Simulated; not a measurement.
# Pt: vibrational heat capacity

Pt in the cubic space group Fm3̄m, a = 3.891 Å. The phonons behind the curve were computed with LDA from force constants that density-functional perturbation theory gave on 4 × 4 × 4 wavevectors.

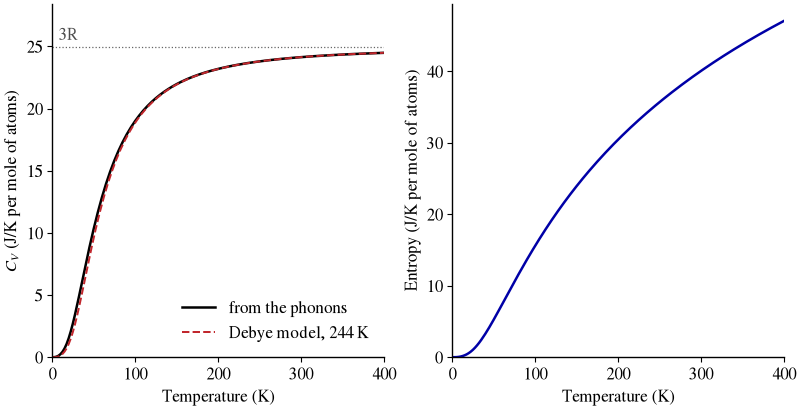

At 300 K the heat capacity is 24.1 J/K per mole of atoms, 97 % of the classical 3R = 24.9. Half of 3R is reached at 58 K and 90 % at 165 K. The highest phonon frequency is 204 cm⁻¹, which corresponds to 293 K: far below that temperature the stiffest modes are hardly excited. The dashed line is a Debye model with 244 K, taken from the second moment of the spectrum. It departs most near 38 K, where it is 0.9 J/K lower than the sum over the computed modes. The vibrational entropy at 300 K is 40.0 J/K per mole of atoms. The calculation is harmonic and at constant volume, so a measured heat capacity at constant pressure lies somewhat higher at high temperature.

The run (DFPT phonons, LDA, Pt, 1 atom, k-mesh 20×20×20, cutoff 1142.9 eV, q-mesh 4×4×4) took 8.5 min on 4 threads of Arm Neoverse V2, shared host.
